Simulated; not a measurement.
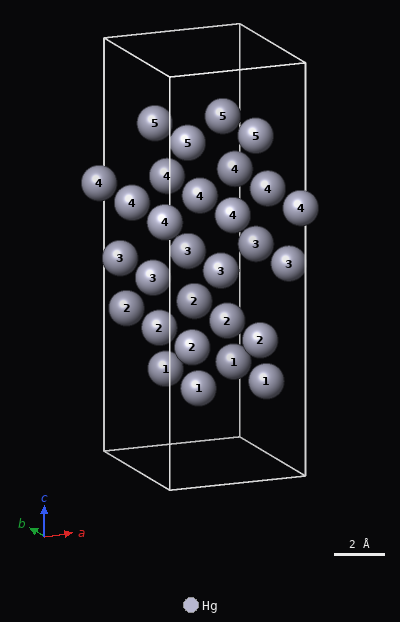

Fig. 1: The input geometry (spheres-only view of the 2 × 2 repeat of the cell, with the vacuum cut short, seen slightly off an axis; atoms are numbered from 1 in the order of the input).

## Hg: single-point calculation

System: Hg (slab, 5 atoms in the cell).
Method: DFT PBE, scalar-relativistic, plane waves, PAW, no spin polarisation.

The structure derives from an entry of the Crystallography Open Database. It belongs to a series of runs on one base structure; here: clean surface. Figures and captions count atoms from 1; the log counts them from 0 in places.

## What the program printed
```
Engine: dft, aarch64-unknown-linux-gnu
Pseudopotentials: kind: paw
Pseudopotential: Hg, paw, valence charge 20, recommended cutoff 420 eV (normal), Hg.paw
Functional definition: PBE
  parameter kappa = 0.804
  parameter beta = 0.06672455060314922
  exchange = pbe_x(kappa = kappa, mu = beta*pi^2/3)
  correlation = pbe_c(beta = beta)
Crystal: 5 atoms, lattice volume = 268.922 Å³
Basis set: ecut = 420 eV, 5239 PW (Γ), exchange–correlation on 48×48×360 points (8 copies of the dense FFT grid, shifted against one another)
Bands: 60, of which v1, the nominal top of the filled ones, is band 50 counted from 1 (49 counted from 0)
Symmetry: 2 space group operations
Space group: Pm (ITA 6), of the structure as read, at distance tolerance 6.5e-5 Å
k-points: 72 of 238 (time reversal used)
Non-local potential: Hg, projectors of the file, l = 0: 3, l = 1: 2, l = 2: 2, l = 3: 1
PAW form: soft (Blöchl's): semilocal exchange-correlation on the pseudo side does not see the compensation charge
PAW one-centre angular grid: Hg, 590 points (default); XC on 64 Gauss nodes
Initial density: read from a saved state, or passed on in memory by an earlier SCF of this step, an earlier step, the calling program or the single point that the run made first
Stability of the state it starts from, as read at its close in the unpolarized treatment: not read negative (Ritz values of 1 − χ₀K, real part plus size of imaginary part, from 0.96 to 0.99, by its mixing steps under the symmetry group of the SCF that read it)
Initial wavefunctions: pseudopotential atomic-orbital guess
Functional: x = pbe(κ = 0.804, μ = 0.2195149727645171), c = pbe(β = 0.06672455060314922)
iter 1 solved again at ethr=2.93e-6 eV; its pass at ethr=3.10e-3 eV (dr2=2.93e-3 eV) is discarded
SCF iter   1: F=—  HF=-69066.904340 eV  |F-HF|=—  |Δ(HF+E_count)|=         —  Δρ=4.84e-4  dr2=2.68e-3  ethr=2.93e-6  p=0.009 e·Å  D=6.21e-3 V/Å  ΔV_dip=-0.16 eV  dr2_dipole=7.64e-4  V_vac-E_F(+/−)=4.09/4.25 eV  ⟨swp⟩=3.5  Hψ=28597  notcnv=0
efield: sawtooth ramp at fractional position 0.9800 (handed on by an earlier solve), width 0.0400; the density the first Hamiltonian is built on has a dipole p = 0.009 e·Å; the dipole correction subtracts the counter field D = 6.21e-3 V/Å, which shifts the + side's vacuum level by -0.16 eV against the − side's; the planar-averaged density in the ramp window peaks in size at 7.1e-6 e/Å³
preconditioner: auto → LDOS  [metal: Δε(μ)=0.018 eV  Ē_g=10.076 eV  σ=0.100 eV  W_gap=0.10  n_scr=58 (ndim 8)  ℏωp=17.5 eV  f_vac=0.479  D(μ)=1.53/eV (n_scr^D=8)  β→1.0]
SCF iter   2: F=—  HF=-69066.903853 eV  |F-HF|=—  |Δ(HF+E_count)|=   4.88e-4  Δρ=1.88e-4  dr2=1.04e-4  ethr=2.68e-6  p=0.010 e·Å  D=6.88e-3 V/Å  ΔV_dip=-0.18 eV  dr2_dipole=2.46e-6  V_vac-E_F(+/−)=4.07/4.25 eV  ⟨swp⟩=2.8  Hψ=6263  notcnv=0
SCF iter   3: F=—  HF=-69066.903888 eV  |F-HF|=—  |Δ(HF+E_count)|=   3.51e-5  Δρ=1.46e-4  dr2=8.89e-5  ethr=1.04e-7  p=0.011 e·Å  D=7.11e-3 V/Å  ΔV_dip=-0.18 eV  dr2_dipole=7.10e-8  V_vac-E_F(+/−)=4.07/4.25 eV  ⟨swp⟩=2.0  Hψ=7942  notcnv=0
SCF iter   4: F=—  HF=-69066.903951 eV  |F-HF|=—  |Δ(HF+E_count)|=   6.33e-5  Δρ=3.84e-5  dr2=6.01e-6  ethr=8.89e-8  p=0.011 e·Å  D=7.07e-3 V/Å  ΔV_dip=-0.18 eV  dr2_dipole=6.39e-10  V_vac-E_F(+/−)=4.07/4.25 eV  ⟨swp⟩=2.0  Hψ=6459  notcnv=0
SCF iter   5: F=—  HF=-69066.903950 eV  |F-HF|=—  |Δ(HF+E_count)|=   1.38e-6  Δρ=1.02e-5  dr2=5.93e-7  ethr=6.01e-9  p=0.011 e·Å  D=7.08e-3 V/Å  ΔV_dip=-0.18 eV  dr2_dipole=2.04e-10  V_vac-E_F(+/−)=4.07/4.25 eV  ⟨swp⟩=2.0  Hψ=6477  notcnv=0
SCF iter   6: F=-69066.903949 eV  HF=-69066.903950 eV  |F-HF|=1.15e-8  |Δ(HF+E_count)|=   8.65e-8  Δρ=2.83e-6  dr2=2.52e-8  ethr=1.00e-10  p=0.011 e·Å  D=7.07e-3 V/Å  ΔV_dip=-0.18 eV  dr2_dipole=2.09e-12  V_vac-E_F(+/−)=4.07/4.25 eV  ⟨swp⟩=20.2  Hψ=35570  notcnv=0
SCF 1 converged in 6 iterations: F = -69066.903949 eV  dr2 = 2.52e-8
  greatest PAW one-centre occupation: 1.000 electrons in one spin orbital (limit 2), on the Hg atom at site 1 (counted from 0), in its partial waves of l = 0
```

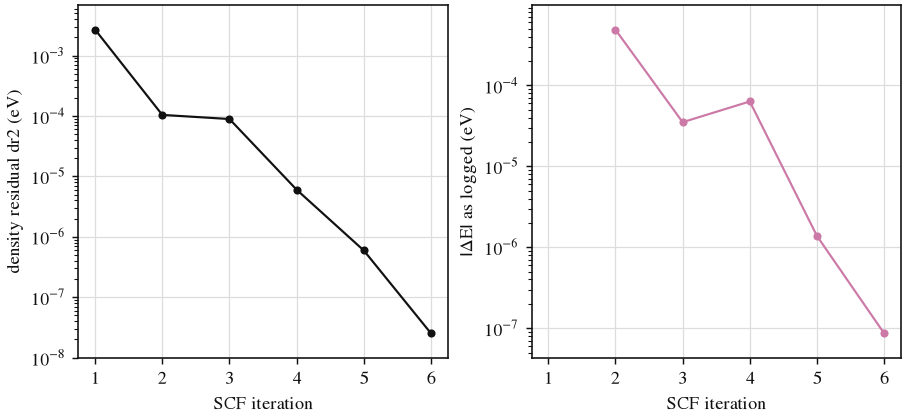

Fig. 2: Convergence of the self-consistent field: density residual dr2 and size of the energy change against the SCF iteration. The residual falls at every step.

```
NSCF: frozen V_eff on 6 k-points
efield: sawtooth ramp at fractional position 0.9800 (kept from the solve that this one continues, or follows in the run), width 0.0400; the density the first Hamiltonian is built on has a dipole p = 0.011 e·Å; the dipole correction subtracts the counter field D = 7.07e-3 V/Å, which shifts the + side's vacuum level by -0.18 eV against the − side's; the planar-averaged density in the ramp window peaks in size at 7.1e-6 e/Å³
WARN: The output density's exchange-correlation potential varies sharply where the density is thin. Do not read a vacuum level from v_tot or v_xc, or from such a field of the output density. On a cell that repeats whose density bears no net charge and no dipole along the vacuum's axis use v_es (v_loc + v_h of the components); under efield.dipole_correction with no amplitude use v_es + v_field, which holds any external_charges[].barrier, or the levels of the report's work_function block, which leave it out; under a non-zero efield.amplitude the vacuum is tilted and has no level; on a cell that repeats and bears such a dipole with no correction it is tilted too, and efield.dipole_correction with no amplitude gives each side of its ramp a level where efield: is served; in a cell that repeats whose density bears a net charge (total_charge, or a fill off its count) it is curved and has none; of a slab under crystal.periodic whose density bears no net charge use v_es, which has a level on each side, short of where the two are joined; of another it falls or rises all the way out and has none; of a slab beside external_charges read slab_vacuum_level instead, which it has where they leave it neutral. The grid or the basis barely resolves most such structure, and the values can differ between equally converged runs; as a rule a tighter scf.convergence.dr2_threshold does not remove it. Where the density itself ripples (under the LDA too) a higher basis.ecutwfc lessens it. The files hold the spikes' plane waves up to the density's cutoff. Files: v_tot_of_output_density and the like, and their columns of v_z.tsv (output.write_potential); v_xc_of_output_density and the like, and their columns of v_comp_z.tsv (output.write_potential_components). Measured: with its Gaussian average of σ = 0.25 Å subtracted twice, the exchange-correlation potential is over 0.1 eV at 3 of the grid points where the equally averaged density (valence and model cores) is under 1e-3 e/Å³, and 0.104 eV at the most among them, at an averaged density of 6.9e-9 e/Å³. See output.write_potential in the manual, Limitations
SCF converged after 6 iterations
Free energy (F): -69066.903949 eV
Harris-Foulkes:  -69066.903950 eV  (|F-HF|=1.15e-8)
Internal energy: -69066.896328 eV  (E = F + TS)
E sigma→0 (E₀):  -69066.900139 eV
Entropy (-TS):   -0.007622 eV (-1.524 meV/atom)
Fermi energy:    4.176149 eV
Dipole field:    D = 0.007072 V/Å  (p = 0.010509 e·Å, saw-weighted, corrected)
Work function:   Φ+ = 4.0659 eV   Φ− = 4.2493 eV
Levels:          The Fermi level and band energies are counted from a zero that moves with the ramp; work functions are not
--- Per-component energies (eV) ---
  E_band       = -2981.141758
  E_kinetic    = 3023.345438
  E_local      = -109824.587799  (includes V_loc(G=0)·N_el)
  E_nonlocal   = 362.173381
  E_hartree    = 53493.634159
  E_xc         = -1102.434265
  E_vxc        = -1311.363710  (∫ρ·V_xc dr)
  E_paw        = -49726.198328  (= ΣΔE_a)
  E_vpaw       = -2217.582930  (= ΣTr[D̂ρ^β])
  E_aug_tail   = 0.004620  (compensation charges beyond the density's cutoff)
  E_efield     = 0.000037  (sawtooth field / dipole correction)
  E_vefield    = -0.385449  (∫n·V_field dr)
  E_ewald      = 34707.166428
  E_smearing   = -0.007622  (= −TS)
  E_closure    = -0.000000  (closes the sum)
  Σ components = -69066.903949   (vs F -69066.903949, Δ=0.00e0)
--- Forces (eV/Å), atoms counted from 1 ---
  atom   1  Hg     0.11200594     0.00000000    -0.58372104
  atom   2  Hg    -0.12846744     0.00000000     0.57557073
  atom   3  Hg     0.00799156     0.00000000     0.01879634
  atom   4  Hg     0.00231563     0.00000000    -0.00954554
  atom   5  Hg     0.00615214     0.00000000    -0.00109710
  max |Σ_I F_I| component: 3.40e-6 eV/Å
--- Band table (eV; the first three rows and the last of 72) ---
  k-point 0: bands = ["-110.6190", "-110.4661", "-110.4316", "-110.4115", "-110.2844", "-59.0706", "-59.0578", "-59.0430", "-58.9145", "-58.9029", "-58.8938", "-58.8782", "-58.8647", "-58.8591", "-58.8533", "-58.8467", "-58.8431", "-58.7275", "-58.7217", "-58.7188", "-4.1177", "-3.7280", "-3.5902", "-3.4440", "-3.4117", "-3.3702", "-3.2870", "-2.9616", "-2.9506", "-2.9308", "-2.7027", "-2.4703", "-2.3758", "-2.2832", "-2.0953", "-2.0520", "-1.9576", "-1.9555", "-1.8555", "-1.8146", "-1.7743", "-1.7461", "-1.7459", "-1.6879", "-1.6560", "-1.6260", "-1.5842", "-1.5581", "-0.2163", "1.5271", "4.0423", "5.9745", "7.8139", "8.2258", "9.3638", "9.4842", "10.0605", "10.9489", "11.4346", "11.7715"]
  k-point 1: bands = ["-110.6190", "-110.4661", "-110.4316", "-110.4115", "-110.2844", "-59.0705", "-59.0582", "-59.0429", "-58.9145", "-58.9032", "-58.8938", "-58.8782", "-58.8650", "-58.8591", "-58.8533", "-58.8470", "-58.8431", "-58.7275", "-58.7220", "-58.7187", "-4.0703", "-3.7189", "-3.5806", "-3.4405", "-3.4014", "-3.3341", "-3.2677", "-2.9812", "-2.9180", "-2.8547", "-2.6578", "-2.5080", "-2.3772", "-2.2660", "-2.0790", "-2.0505", "-1.9869", "-1.9630", "-1.9064", "-1.8199", "-1.8044", "-1.7556", "-1.7466", "-1.6954", "-1.6428", "-1.6266", "-1.5901", "-1.4750", "-0.1272", "1.5774", "4.1475", "6.0063", "7.8111", "8.2804", "9.2016", "9.4848", "9.6337", "10.3719", "11.1186", "11.5375"]
  k-point 2: bands = ["-110.6190", "-110.4661", "-110.4316", "-110.4115", "-110.2844", "-59.0704", "-59.0592", "-59.0429", "-58.9145", "-58.9040", "-58.8937", "-58.8780", "-58.8661", "-58.8590", "-58.8533", "-58.8478", "-58.8430", "-58.7274", "-58.7229", "-58.7187", "-3.9538", "-3.6905", "-3.5584", "-3.4317", "-3.3769", "-3.2325", "-3.2146", "-3.0163", "-2.8089", "-2.6889", "-2.5742", "-2.5415", "-2.3501", "-2.2219", "-2.0976", "-2.0436", "-2.0207", "-1.9910", "-1.9301", "-1.8755", "-1.8245", "-1.7722", "-1.7541", "-1.7175", "-1.6862", "-1.6381", "-1.6105", "-1.2186", "0.1134", "1.7189", "4.4482", "6.0518", "7.5333", "8.3761", "8.4953", "8.9017", "9.2712", "9.9749", "10.1600", "10.8773"]
  k-point 71: bands = ["-110.6176", "-110.4647", "-110.4302", "-110.4101", "-110.2830", "-59.0993", "-59.0614", "-59.0569", "-58.9450", "-58.9077", "-58.9075", "-58.9052", "-58.8916", "-58.8727", "-58.8679", "-58.8491", "-58.8490", "-58.7667", "-58.7245", "-58.7232", "-3.4714", "-3.4076", "-3.3620", "-3.3224", "-3.0544", "-3.0505", "-2.8877", "-2.8187", "-2.7640", "-2.6777", "-2.5546", "-2.3612", "-2.1476", "-2.1170", "-2.0982", "-1.9651", "-1.9482", "-1.8338", "-1.7562", "-1.7308", "-1.4508", "-1.3580", "-1.2926", "-1.2792", "-1.2039", "4.1763", "4.1899", "4.5654", "4.6069", "4.8995", "5.5918", "5.7519", "6.1737", "6.3926", "6.7031", "7.7435", "7.9347", "8.1844", "8.4122", "8.9019"]
--- Band densities, each state counted as filled ---
  window                                       electrons  max residual (eV)  cut levels
  e_range: [-2, -1]                             1.521008             3.5e-9           0
  e_range: [-1, -0.5]                           0.638655             3.3e-9           0
  e_range: [-0.5, -0.25]                        0.378151             2.1e-9           0
  e_range: [-0.25, 0]                           0.411765             4.8e-9           0
  e_range: [0, 0.25]                            0.294118             3.2e-6           0
  e_range: [0.25, 0.5]                          0.470588             3.3e-6           0
  e_range: [0.5, 1]                             0.848739             3.3e-6           0
  e_range: [1, 1.5]                             0.991597             3.3e-6           0
```

## File band_densities.tsv
```
# window	n_electrons	max_residual_ev	n_cut_levels
# fermi_ev = 4.176149
# range_zeros_ev = 4.176149
# range_zeros_ev: from where a range's energies are measured, in spin up and in spin down where the run solves two channels
e_range_-2_-1	1.521008	3.527e-9	0
e_range_-1_-0.5	0.638655	3.306e-9	0
e_range_-0.5_-0.25	0.378151	2.127e-9	0
e_range_-0.25_0	0.411765	4.765e-9	0
e_range_0_0.25	0.294118	3.229e-6	0
e_range_0.25_0.5	0.470588	3.261e-6	0
e_range_0.5_1	0.848739	3.305e-6	0
e_range_1_1.5	0.991597	3.320e-6	0
```

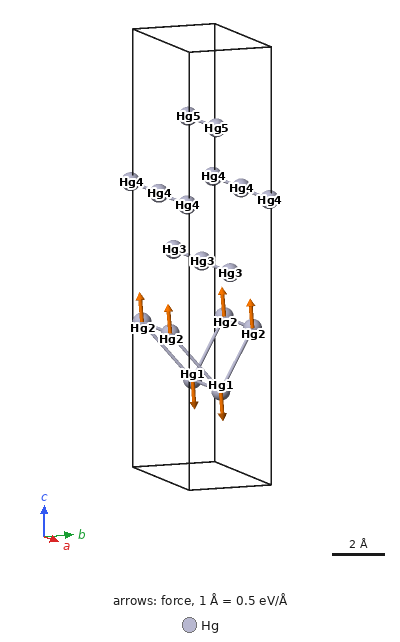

Fig. 3: Forces on the atoms as orange arrows (ball-and-stick view of the 2 × 1 repeat of the cell, with the vacuum cut short, seen slightly off an axis; atoms are numbered from 1 in the order of the input); the smallest are left out. The largest act on Hg1, Hg2 (0.59 eV/Å). The geometry is not a stationary point of this energy.

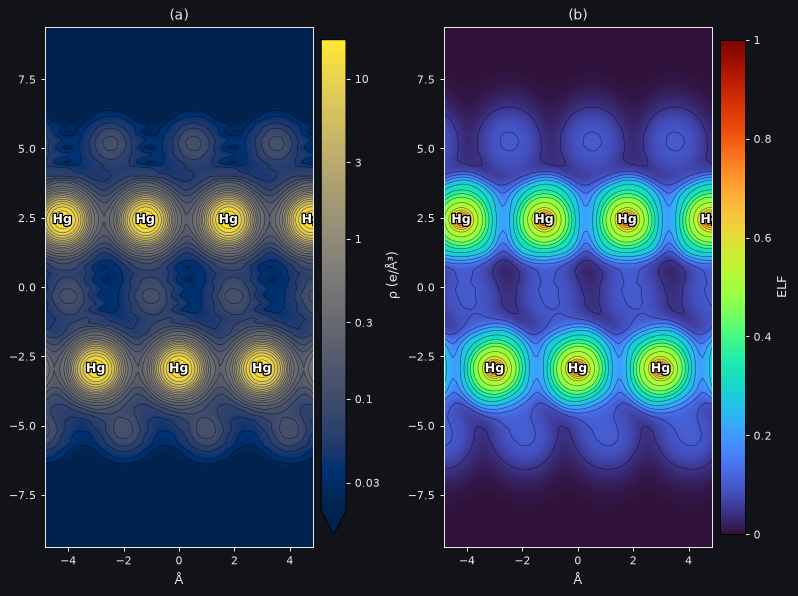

Fig. 4: (a) valence pseudo-density; (b) ELF on the (010) plane of the calculation cell, a cut from vacuum to vacuum. The section cuts through Hg sites. Hg–Hg (3.00 Å): the density is about 0.22 e/Å³ at the midpoint; the ELF is about 0.20 at the midpoint (no shared electron pair). The density dies away to nearly zero in the vacuum. The strong features right at Hg lie inside the PAW spheres (semicore, d or f shells) and say nothing about bonding. In a PAW calculation such maps are meaningful between the atoms, not at the nuclei.

This output came from the following input.

## The input
```yaml
crystal:
  lattice:
    - [2.99688028, 0.0, 0.0]
    - [0.0, 3.46000091, 0.0]
    - [0.0, 0.0, 25.9347129926]
  atoms:
    - { symbol: Hg, position: [0.66647466, 0.5, 0.32774606] }
    - { symbol: Hg, position: [0.33294932, 0.0, 0.41387303] }
    - { symbol: Hg, position: [0.9969023455, 0.5, 0.5147165685] }
    - { symbol: Hg, position: [0.9299270271, 0.0, 0.621241013] }
    - { symbol: Hg, position: [0.5080764195, 0.5, 0.727529125] }
basis:
  ecutwfc: 420.0
  fft_grid_basis: typed
kpoints:
  mp_grid: { grid: [17, 14, 1] }
hamiltonian:
  xc: pbe
  pseudopotentials: { kind: paw }
scf:
  occupations: { method: gaussian, width: 0.1 }
output:
  forces: true
  eigenvalues: true
  band_densities:
    - { e_range: [-2.0, -1.0] }
    - { e_range: [-1.0, -0.5] }
    - { e_range: [-0.5, -0.25] }
    - { e_range: [-0.25, 0.0] }
    - { e_range: [0.0, 0.25] }
    - { e_range: [0.25, 0.5] }
    - { e_range: [0.5, 1.0] }
    - { e_range: [1.0, 1.5] }
  band_residual_tolerance: 1.0e-05
  write_potential: true
  elf: true
  write_density: true
  volumetric_format: npy
efield:
  axis: 3
  dipole_correction: true
  ramp_width: 0.04
checkpoint:
  read: start.run
  write: ck
  compress: false
  write_wavefunctions: false
  write_every: 100000
```

Run as:
```bash
dft run input.yaml --threads 1 --pin off --max-ram 2211MiB --backend cpu --events-out ev --progress --plain --runs-dir out
```

## Summary

```tsv
quantity	value
outcome	converged
electrons treated	100
free energy	−69066.9039 eV
work function, top face	4.07 eV
work function, bottom face	4.25 eV
Fermi energy	4.176 eV
gap on the k-point mesh	none (metallic)
work function (upper face)	4.07 eV
largest force (length of the vector)	0.594 eV/Å
hardware	1 thread of Arm Neoverse N1, 98 GiB of memory available, shared host
wall time	4.2 min
peak memory	0.91 GiB
```

Notes on the run: the exchange-correlation potential is rough where the density is thin. Spin–orbit coupling is left out, which matters for Hg.
